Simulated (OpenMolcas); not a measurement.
# Pr⁴⁺: multiconfigurational calculation

Pr⁴⁺, among 6 point charges of −1 e at 2.31 Å, trigonal antiprism (D3d), axial distortion 0.97, whose field is part of the energies. Computed at this level: state-averaged CASSCF, active space 1 electron in the shell 4f, basis ANO-RCC-VTZP, DKH2 scalar Hamiltonian, spin-orbit coupling by RASSI with atomic mean-field integrals (OpenMolcas).

The input:
```
&GATEWAY
Coord
1

Pr 0.0 0.0 0.0
Basis=ANO-RCC-VTZP
Group=XYZ
NoMove
AngMom=0.0 0.0 0.0
AMFI
XField
3 Angstrom 0
0.000000 1.847115 1.387179 -1.000000
1.599649 -0.923558 1.387179 -1.000000
1.599649 0.923558 -1.387179 -1.000000
&SEWARD
&RASSCF
FileOrb=start.orb
Symmetry=2
Spin=2
nActEl=1 0 0
Inactive=15 12
Ras2=0 7
CIRoot=7 7 1
SDav=7
CIMx=300
Iter=120 100
PrWF=0.3
OrbListing=Nothing
MaxOrb=0
>>> COPY $Project.JobIph JOB001
&RASSI
NrOfJobIphs=1 7
1 2 3 4 5 6 7
IphNames
JOB001
EJob
SpinOrbit
DIPRint=1.0
SOCoupling=1000.0
Subsets=2
Property=9
'ANGMOM' 1 'ANGMOM' 2 'ANGMOM' 3 'MLTPL  1' 1 'MLTPL  1' 2 'MLTPL  1' 3
'AMFI' 1 'AMFI' 2 'AMFI' 3
SOProperty=3
'ANGMOM' 1 'ANGMOM' 2 'ANGMOM' 3
```

The file start.orb holds starting orbitals from an earlier step. A driver script formed the levels outside the program, from RASSI's spin-orbit matrix and the active-space energies, averaged over the components of each term or state.

Hardware: 1 thread of Arm Neoverse V1, 24 GiB of memory available, shared host.

Run as:
```bash
OMP_NUM_THREADS=1 MOLCAS_MEM=2252 MOLCAS_PROJECT=a pymolcas a.inp > a.log  # once for each step of the input, in one work folder
```

Output (extracts):
```
--- SEWARD ---
Basis set label: PR.ANO-RCC...8S7P5D3F2G1H.

      Electronic valence basis set:
      ------------------
      Associated Effective Charge  59.000000 au
      Associated Actual Charge     59.000000 au
      Nuclear Model: Point charge

      Shell  nPrim  nBasis  Cartesian Spherical Contaminant
         s      25       8        X
         p      22       7        X
         d      15       5                 X
         f      11       3                 X
         g       4       2                 X
         h       2       1                 X
                  Relativistic Douglas-Kroll-Hess integrals:
                    - DKH order of Hamiltonian: 2
                    - DKH order of Properties : 0
                  Atomic mean-field integrals
--- RASSCF ---
Wave function specifications:
      -----------------------------

      Number of closed shell electrons          54
      Number of electrons in active shells       1
      Max number of holes in RAS1 space          0
      Max nr of electrons in RAS3 space          0
      Number of inactive orbitals               27
      Number of active orbitals                  7
      Number of secondary orbitals              70
      Spin quantum number                      0.5
      State symmetry                             2
Orbital specifications:
      -----------------------

      Symmetry species                           1   2
                                                ag  au
      Frozen orbitals                            0   0
      Inactive orbitals                         15  12
      Active orbitals                            0   7
      RAS1 orbitals                              0   0
      RAS2 orbitals                              0   7
      RAS3 orbitals                              0   0
      Secondary orbitals                        36  34
      Deleted orbitals                           0   0
      Number of basis functions                 51  53
      Number of CSFs                             7
      Number of root(s) required                 7
      Iter CI   SX   CI       RASSCF       Energy    max ROT     max BLB   max BLB  Level Ln srch  Step   QN
          iter iter root      energy       change     param      element    value   shift minimum  type update
 Nr of preliminary CI iterations:   1
      Total energies have been shifted. Add                -9000.00 au
        1   1   10    0  -232.29662166    0.00E+00  -1.67E-01*  12  25 2 -4.58E-01*  0.00   0.00    SX    NO
        2   1   12    0  -232.59312936   -2.97E-01* -6.97E-02   12  26 1  1.11E-01*  0.22   0.00    SX    NO
        3   1   11    0  -232.61047897   -1.73E-02*  3.47E-02   12  25 2 -2.64E-02*  0.11   0.00    SX    NO
        4   1   11    0  -232.61210591   -1.63E-03*  1.99E-02   12  26 1  1.11E-02*  0.16   0.00    SX    NO
        5   1   10    0  -232.61238354   -2.78E-04*  9.06E-03   11  25 1 -4.02E-03*  0.14   0.65    QN   YES
        6   1   10    0  -232.61249616   -1.13E-04*  4.64E-03   11  25 1 -8.01E-04*  0.14   0.95    QN   YES
        7   1   10    0  -232.61249557    5.94E-07* -3.61E-03   12  26 1  8.02E-04*  0.14   0.49    SX   YES
        8   1    9    0  -232.61250095   -5.38E-06*  1.44E-03   14  20 2 -2.15E-04*  0.14   0.66    QN   YES
        9   1    8    0  -232.61250328   -2.33E-06*  2.42E-04   11  18 2 -8.56E-05   0.14   1.01    QN   YES
       10   1    7    0  -232.61250330   -2.06E-08*  1.31E-04   11  18 2 -4.44E-05   0.14   0.76    QN   YES
       11   1    7    0  -232.61250331   -1.20E-08* -7.27E-05   11  18 2 -1.68E-05   0.14   1.11    QN   YES
       12   1    6    0  -232.61250331   -1.01E-09   3.59E-05   18  21 2 -5.27E-06   0.14   0.59    QN   YES
      Convergence after 12 iterations
       13   1    6    0  -232.61250331   -1.07E-09   3.59E-05   15  18 1  1.20E-06   0.14   0.59    QN   YES
      Natural orbitals and occupation numbers for root  1
      sym 2:  -0.000000   0.000000  -0.000000   1.000000   0.000000  -0.000000  -0.000000
      Natural orbitals and occupation numbers for root  2
      sym 2:   0.000000  -0.000000  -0.000000   0.000000   0.000000  -0.000000   1.000000
      Natural orbitals and occupation numbers for root  3
      sym 2:   0.000000   0.000000  -0.000000  -0.000000   1.000000   0.000000   0.000000
::    RASSCF root number  1 Total energy:  -9232.61413610
::    RASSCF root number  2 Total energy:  -9232.61344859
::    RASSCF root number  3 Total energy:  -9232.61259432
::    RASSCF root number  4 Total energy:  -9232.61259432
::    RASSCF root number  5 Total energy:  -9232.61171702
::    RASSCF root number  6 Total energy:  -9232.61151643
::    RASSCF root number  7 Total energy:  -9232.61151643
--- RASSI ---
SPIN-FREE ENERGIES:
  (Shifted by EMIN (a.u.) =      -9232.6141360952)

 SF State       Relative EMIN(au)   Rel lowest level(eV)    D:o, cm**(-1)      L_eff

     1             0.0000000000        0.0000000000              0.0000         3.0
     2             0.0006875038        0.0187079312            150.8896         3.0
     3             0.0015417738        0.0419538014            338.3802         3.0
     4             0.0015417738        0.0419538014            338.3802         3.0
     5             0.0024190801        0.0658265218            530.9267         3.0
     6             0.0026196640        0.0712846899            574.9498         3.0
     7             0.0026196676        0.0712847866            574.9506         3.0
     Dipole printing threshold changed to   1.00000000E+00
Eigenvalues of complex Hamiltonian:
   -----------------------------------
  (Shifted by EMIN (a.u.) =      -9232.6141360952)

 SO State       Relative EMIN(au)   Rel lowest level(eV)    D:o, cm**(-1)     J-value

     1            -0.0076825227        0.0000000000              0.0000         1.6
     2            -0.0076825227        0.0000000000              0.0000         1.6
     3            -0.0062416706        0.0392075810            316.2305         2.2
     4            -0.0062416706        0.0392075810            316.2305         2.2
     5            -0.0061324278        0.0421802286            340.2065         2.1
     6            -0.0061324278        0.0421802286            340.2065         2.1
     7             0.0066588291        0.3902480626           3147.5629         2.1
     8             0.0066588291        0.3902480626           3147.5629         2.1
     9             0.0078368976        0.4223049391           3406.1190         2.8
    10             0.0078368976        0.4223049391           3406.1190         2.8
    11             0.0082186124        0.4326919274           3489.8958         3.2
    12             0.0082186124        0.4326919274           3489.8958         3.2
    13             0.0087717450        0.4477434322           3611.2943         2.9
    14             0.0087717450        0.4477434322           3611.2943         2.9
Weights of the five most important spin-orbit-free states for each spin-orbit state.

 SO State  Total energy (au)           Spin-free states, spin, and weights
 -------------------------------------------------------------------------------------------------------
    1        -0.007683       1 0.5  0.4592    2 0.5  0.3199    4 0.5  0.1053    3 0.5  0.1053    5 0.5  0.0045
    2        -0.007683       1 0.5  0.4592    2 0.5  0.3199    4 0.5  0.1053    3 0.5  0.1053    5 0.5  0.0045
    3        -0.006242       5 0.5  0.4016    2 0.5  0.1266    6 0.5  0.1163    7 0.5  0.1163    3 0.5  0.1158
    4        -0.006242       5 0.5  0.4016    2 0.5  0.1266    6 0.5  0.1163    7 0.5  0.1163    3 0.5  0.1158
    5        -0.006132       7 0.5  0.2809    6 0.5  0.2808    4 0.5  0.2192    3 0.5  0.2192    5 0.5  0.0000
    6        -0.006132       7 0.5  0.2809    6 0.5  0.2808    4 0.5  0.2192    3 0.5  0.2192    5 0.5  0.0000
    7         0.006659       1 0.5  0.5118    2 0.5  0.3431    3 0.5  0.0650    4 0.5  0.0650    5 0.5  0.0107
    8         0.006659       1 0.5  0.5118    2 0.5  0.3431    3 0.5  0.0650    4 0.5  0.0650    5 0.5  0.0107
    9         0.007837       5 0.5  0.2428    4 0.5  0.2138    3 0.5  0.2138    2 0.5  0.2089    7 0.5  0.0498
   10         0.007837       5 0.5  0.2428    4 0.5  0.2138    3 0.5  0.2138    2 0.5  0.2089    7 0.5  0.0498
   11         0.008219       3 0.5  0.2808    4 0.5  0.2808    6 0.5  0.2192    7 0.5  0.2192    5 0.5  0.0000
   12         0.008219       3 0.5  0.2808    4 0.5  0.2808    6 0.5  0.2192    7 0.5  0.2192    5 0.5  0.0000
```

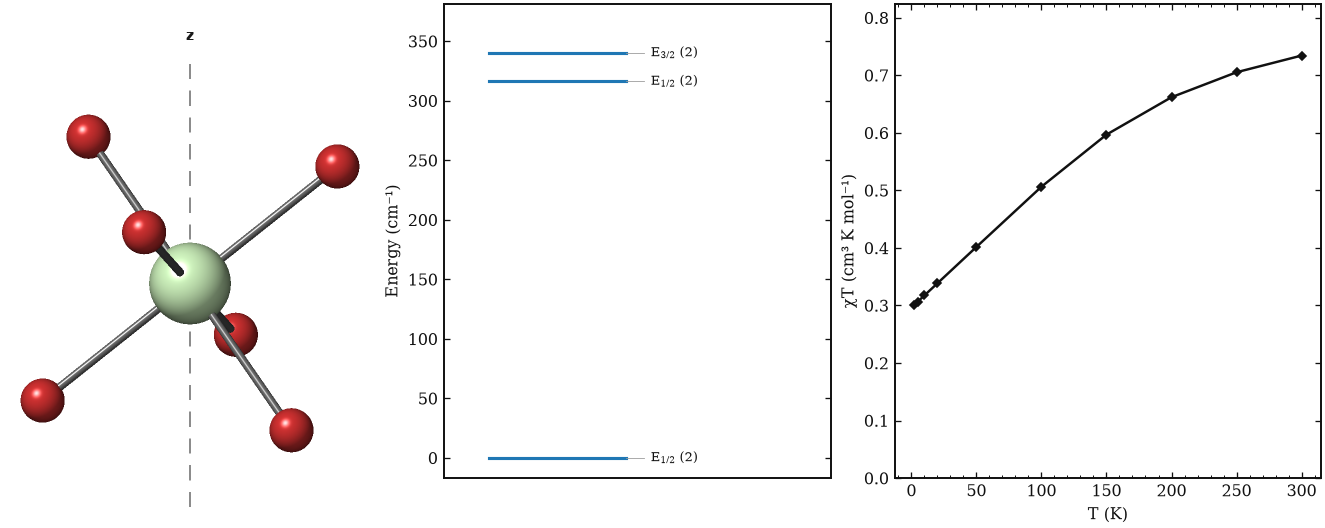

Pr⁴⁺ (4f) among 6 point charges of −1 e at 2.31 Å, arranged as: trigonal antiprism (D3d), axial distortion 0.97, with its levels and susceptibility. Labels give the representation in O, Td, D4 or D3 as the site allows (double group for half-integer spin) where it could be assigned and, in brackets, the degeneracy; spin-free states, where drawn, share the zero of the spin-orbit levels. Powder susceptibility by Van Vleck's formula. The ground level is E₁/₂, a Kramers doublet, 100 % from states of spin multiplicity 2, effective J = 2.50, with |mJ| = 5/2 the largest share (76 %). Its principal g values are 0.58, 0.58 and 2.97, easy-axis. The next level lies at 316 cm⁻¹ (E₁/₂). The lowest J multiplet spreads over 340 cm⁻¹. χT is 0.301 cm³ K mol⁻¹ at 2 K and 0.734 at 300 K, an effective moment of 2.42 μB.

Summary:

- outcome: converged
- energy of the lowest spin-free term: −9232.61414 hartree
- energy of the lowest spin-orbit level: −9232.62182 hartree
- largest spread among components of a term: 0.0 cm⁻¹
- wall time: 3.8 s

Notes:

Limits: point charges have no covalency.
